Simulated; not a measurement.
# Si3NiP4 (I-42m): how G0W0 depends on its starting point, part 2 of 2

How much of the starting functional survives in the G0W0 gap of Si3NiP4 (I-42m)?

G0W0 on several functionals, plane waves, PAW. Known limits of the many-body steps: not at the basis limit; no spin polarisation; d states lean on the start; coarse k mesh.

So far. Step 2 (G0W0 on LDA): The gap on the mesh goes from 0.29 eV to 0.50 eV, a correction of +0.20 eV. Between the two edge states, bare exchange in place of the xc potential would open the gap by 6.26 eV, and correlation takes back 6.06 eV.

In doubt: masses and optical values from hybrid runs of this build are listed as unsure (steps 3, 4), which bears on the screening that GW takes from such a start; one-shot GW on d or f shells is unsure, so the values of those runs are not to be relied on.

## 3. G0W0 on HSE06

The same correction from a different start measures what one shot leaves open.

This step: G0W0 on HSE06, plane waves, PAW.

The input, input.yaml:

```yaml
crystal:
  lattice:
    - [-2.5799, 2.5799, 5.175]
    - [2.5799, -2.5799, 5.175]
    - [2.5799, 2.5799, -5.175]
  atoms:
    - { symbol: Si, position: [0.5, 0.5, 0.0] }
    - { symbol: Si, position: [0.25, 0.75, 0.5] }
    - { symbol: Si, position: [0.75, 0.25, 0.5] }
    - { symbol: Ni, position: [0.0, 0.0, 0.0] }
    - { symbol: P, position: [0.6386, 0.1242, 0.0] }
    - { symbol: P, position: [0.8758, 0.8758, 0.5144] }
    - { symbol: P, position: [0.1242, 0.6386, 0.0] }
    - { symbol: P, position: [0.3614, 0.3614, 0.4856] }
kpoints:
  mp_grid: { grid: [4, 4, 4] }
hamiltonian:
  xc: hse06
scf:
  occupations: { method: fixed }
gw:
  n_empty_bands: 1091
  ecut_chi: 230.0
  qp_bands: [v2, c2]
  qp_kpoints: band_edges
  screening: { model: contour_deformation }
```

Command:

```console
$ dft run input.yaml --threads 3 --pin off --max-ram 92160MiB --backend cuda --events-out ev --progress --plain --runs-dir out --devices 1 --max-vram 13GiB
```

Numbers of over 12 decimals in the logs are rounded to 6 here.

Log:

```text
GPUs: using 1 of 1 available (devices: 1).
[...]
davidson cushion auto → on  (no smearing: the cushion is to keep the highest requested band from converging to the state above it; pin scf.eigensolver.cushion to override)
[...]
GPU FFT provider: cuFFT
GPU libraries: cuBLAS 13.8.2, cuFFT 12.4.0, cuSOLVER 12.3.4
Crystal: 8 atoms, lattice volume = 137.777 Å³
Basis set: ecut = 420 eV, 2705 PW (Γ)
Bands: 33, of which v1, the nominal top of the filled ones, is band 25 counted from 1 (24 counted from 0)
Symmetry: 8 space group operations
[...]
k-points: 13 of 64 (time reversal used)
[...]
GPU buffer pool allocated for 91125 grid points (all kernels)
[...]
SCF iter   1: F=—  HF=-10771.919093 eV  |F-HF|=—  |Δ(HF+E_count)|=         —  Δρ=5.34e-3  dr2=4.34e-2  ethr=1.77e-3  ⟨swp⟩=9.0  Hψ=2362  notcnv=0
[...]
SCF iter   4: F=—  HF=-10771.915889 eV  |F-HF|=—  |Δ(HF+E_count)|=   1.24e-3  Δρ=5.89e-4  dr2=2.83e-4  ethr=9.72e-7  ⟨swp⟩=4.0  Hψ=2188  notcnv=0
eigensolver tolerance schedule: the retry pair's looser diagonalisation over-reported the residual by 0.72 of it (diagonalisation noise at 0.75 of the residual, at the tolerance the schedule requests for it); recorded, not acted on — ethr = c·dr2/N_el stays at c = 1.0e-1
SCF iter   5: F=—  HF=-10771.915963 eV  |F-HF|=—  |Δ(HF+E_count)|=   7.36e-5  Δρ=1.82e-4  dr2=4.98e-5  ethr=5.66e-7  ⟨swp⟩=3.0  Hψ=1069  notcnv=0
SCF iter   6: F=-10771.915969 eV  HF=-10771.915969 eV  |F-HF|=1.63e-7  |Δ(HF+E_count)|=   5.70e-6  Δρ=3.91e-5  dr2=1.71e-6  ethr=9.95e-8  ⟨swp⟩=3.0  Hψ=1062  notcnv=0
[...]
Frozen-core exchange: fock
[...]
Internal energy: -10773.430915 eV  (E = F + TS)
E sigma→0 (E₀):  -10773.430915 eV
Fermi energy:    8.487303 eV
[...]
--- Band table (eV; the first three rows and the last of 13) ---
  k-point 0: bands = [... 21 lower, 6.4577, 8.1914, 8.4873, 8.4873, 9.5024, 9.8708, 11.4101, 11.4101, ... 1 higher]
  k-point 1: bands = [... 21 lower, 6.5415, 6.9367, 7.3605, 8.3786, 9.9592, 11.3058, 11.5227, 11.7742, ... 1 higher]
  k-point 2: bands = [... 21 lower, 6.6300, 7.6438, 8.1241, 8.1253, 9.8632, 10.6038, 10.8888, 11.8630, ... 1 higher]
  k-point 12: bands = [... 21 lower, 5.8172, 7.3986, 7.3986, 7.4639, 9.4301, 9.4639, 9.4639, 9.7125, ... 1 higher]
  guard bands above this table: 3 of the run's 33 bands. The solve was not asked for them (output.publish_guard_bands: true or output.eigenvalues: true publishes all)
[...]
0    24      8.4873   -23.2805     2.2357   -21.3155  0.7506     8.7571     8.7580  root
     0    25      8.4873   -23.2805     2.2357   -21.3155  0.7506     8.7571     8.7580  root
     0    26      9.5024   -14.4787    -2.5860   -17.2652  0.7693     9.7033     9.7030  root
     0    27      9.8708   -11.1971    -3.4690   -14.6989  0.7810     9.9036     9.9036  root
     1    24      7.3605   -25.6999     3.2672   -23.0021  0.7182     7.9233     7.9299  root
     1    25      8.3786   -23.4101     2.3601   -21.3490  0.7474     8.6765     8.6776  root
     1    26      9.9592    -9.2189    -3.7704   -12.9338  0.7844     9.9037     9.9036  root
     1    27     11.3058    -9.0624    -4.3297   -13.2528  0.7714    11.1669    11.1666  root
[...]
12    24      7.3986   -22.4483     2.7406   -20.0731  0.7330     7.7615     7.7639  root
    12    25      7.4639   -30.3733     4.1161   -27.0673  0.7018     8.2605     8.2740  root
    12    26      9.4301    -8.3958    -3.7811   -12.0896  0.7880     9.3429     9.3428  root
    12    27      9.4639   -13.1842    -2.8290   -16.1782  0.7734     9.6290     9.6288  root
[key lines of the parts left out:]
Free energy (F): -10773.430915 eV
```

Run time: 3.8 min. Hardware: 1 × NVIDIA H100 80GB HBM3 (shared by 6 runs) with 3 threads of AMD EPYC 7R13 (Zen 3), shared host; peak memory 4.7 GiB; 4.7 min of CPU time.

This step gave:

```yaml
bands_summed: 1116
rpa_eps_infinity_on_this_mesh_eigenvalues: 11.65, 11.65, 12.49
plane_waves_in_the_screening_matrix: 1065
q_points_in_the_mesh: 64
g0w0_gap_on_the_mesh: 0.5848 eV
k_of_the_valence_top: 0, 0, 0
k_of_the_conduction_bottom: -0.5, -0.5, -0.5
starting_gap_on_the_mesh: 0.9305 eV
z_at_the_valence_top: 0.7506
z_at_the_conduction_bottom: 0.7880
least_direct_g0w0_gap_on_the_computed_points: 0.9450 eV
```

Against the run with 4×4×4 mesh, 1091 empty bands, screening to 230 eV on LDA, the gap moves by +0.09 eV, while the start moved by +0.64 eV.

## 4. G0W0 on PBE0

This step: G0W0 on PBE0, plane waves, PAW.

input.yaml, as its differences from that of step 3:

```diff
@@ -17,3 +17,3 @@
 hamiltonian:
-  xc: hse06
+  xc: pbe0
 scf:
```

Log:

```text
GPUs: using 1 of 1 available (devices: 1).
[...]
GPU FFT provider: cuFFT
GPU libraries: cuBLAS 13.8.2, cuFFT 12.4.0, cuSOLVER 12.3.4
Crystal: 8 atoms, lattice volume = 137.777 Å³
Basis set: ecut = 420 eV, 2705 PW (Γ)
Bands: 33, of which v1, the nominal top of the filled ones, is band 25 counted from 1 (24 counted from 0)
Symmetry: 8 space group operations
[...]
k-points: 13 of 64 (time reversal used)
[...]
1    26     10.2980    -9.1541    -3.7034   -12.5511  0.7993     9.9923     9.9915  root
     1    27     11.6566    -9.0204    -4.2367   -12.8760  0.7887    11.2771    11.2755  root
[...]
12    24      7.0492   -22.6572     2.6987   -20.5831  0.7533     7.6687     7.6737  root
    12    25      7.1160   -30.3086     4.0214   -27.3287  0.7248     8.1419     8.1575  root
    12    26      9.7628    -8.3195    -3.7190   -11.7026  0.8025     9.4278     9.4269  root
    12    27      9.7940   -12.8998    -2.8244   -15.6187  0.7903     9.6885     9.6884  root
[key lines of the parts left out:]
Free energy (F): -10774.788616 eV
Fermi energy:    8.162264 eV
```

The job ended after 6.8 min (1 × NVIDIA H100 80GB HBM3 (shared by 6 runs) with 3 threads; peak memory 4.5 GiB).

This step gave:

| Quantity | Value |
| --- | --- |
| bands summed | 1116 |
| RPA ε∞ on this mesh (eigenvalues) | 9.748, 9.748, 10.31 |
| plane waves in the screening matrix | 1065 |
| G0W0 gap on the mesh | 0.7531 eV |
| k of the valence top | 0, 0, 0 |
| k of the conduction bottom | -0.5, -0.5, -0.5 |
| starting gap on the mesh | 1.589 eV |
| least direct G0W0 gap on the computed points | 1.063 eV |

Against the run with 4×4×4 mesh, 1091 empty bands, screening to 230 eV on HSE06, the gap moves by +0.17 eV, while the start moved by +0.66 eV.

## 5. Side by side

All on the 4×4×4 mesh with 1091 empty bands and screening to 230 eV. Times are wall times on 1 × NVIDIA H100 80GB HBM3 (shared by 6 runs) with 3 threads of AMD EPYC 7R13 (Zen 3), shared host, good to a factor of about two.

```
start  starting gap (eV)  shift (eV)  G0W0 gap (eV)  RPA ε∞ (harmonic mean)  Z (valence, conduction)     time
  LDA               0.29       +0.20           0.50                   19.38               0.72, 0.76  3.1 min
HSE06               0.93       −0.35           0.58                   11.91               0.75, 0.79  3.8 min
 PBE0               1.59       −0.84           0.75                    9.93               0.77, 0.80  6.8 min
```

How the two edges are built up, in eV (the quasiparticle level is the starting level plus Σx plus Σc less Vxc):

```
  run               edge  start      Σx     Σc     Vxc     Z    QP
  LDA        valence top   8.62  -23.50   2.28  -21.23  0.72  8.63
  LDA  conduction bottom   8.91   -9.17  -3.78  -13.16  0.76  9.12
HSE06        valence top   8.49  -23.28   2.24  -21.32  0.75  8.76
HSE06  conduction bottom   9.43   -8.40  -3.78  -12.09  0.79  9.34
 PBE0        valence top   8.16  -23.25   2.17  -21.59  0.77  8.67
 PBE0  conduction bottom   9.76   -8.32  -3.72  -11.70  0.80  9.43
```

For a hybrid start, Vxc holds its share of exact exchange.

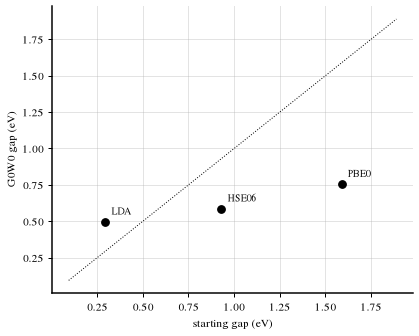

G0W0 gap against starting gap; on the dotted line the correction would vanish.

## 6. Results

```
G0W0@LDA     : 0.50 eV (start 0.29 eV)
G0W0@HSE06   : 0.58 eV (start 0.93 eV)
G0W0@PBE0    : 0.75 eV (start 1.59 eV)
known limits : not at the basis limit; no spin polarisation; d states lean on the start; coarse k mesh
```

In words: The starting gaps span 1.29 eV and the G0W0 gaps 0.26 eV. Between LDA and PBE0, 0.26 eV of the 1.29 eV survives, 20 %. On HSE06 and PBE0 the correction is negative: that start lies above its own G0W0 value. The smallest correction, +0.20 eV, is on LDA, the start nearest to reproducing itself. Bands and cutoff are finite, so the gap is not at the basis limit. The miss can reach some tenths of an eV and take either sign; the mesh is an error of its own. The 4×4×4 mesh is coarse for this cell (its supercell is 25 Å along the shortest edge). The RPA ε∞ on it, from the LDA start, is 18.86 and 20.52; such meshes misread the long-range screening, most where the gap is narrow. The program warns that the mesh is coarse for exact exchange, which bears on the hybrid start's gap. The runs have no spin polarisation. For a closed low-spin shell that is the natural state; where a d or f shell is open it is a constraint, and the gap is then not the crystal's own. With d states at the gap, one-shot GW leans hard on its start.

[Paths, hosts, dates, memory and timing lines, banners, echoed tables and standing remarks are left out of the program output.]

[Logs are printed without paths, hosts, clocks, repeated set-up lines and the standing remarks that a program may print on its own settings, such as how far it seeks lower states.]

[Runs of the session that timed out or met a known fault of the program may be left out.]

[Cells called generated may have been cut or substituted from an entry of the Crystallography Open Database or the Materials Project.]

[Hosts, paths, dates, database ids (printed as entryN), source tags and the programs' standing remarks are cut or masked in the printed files.]
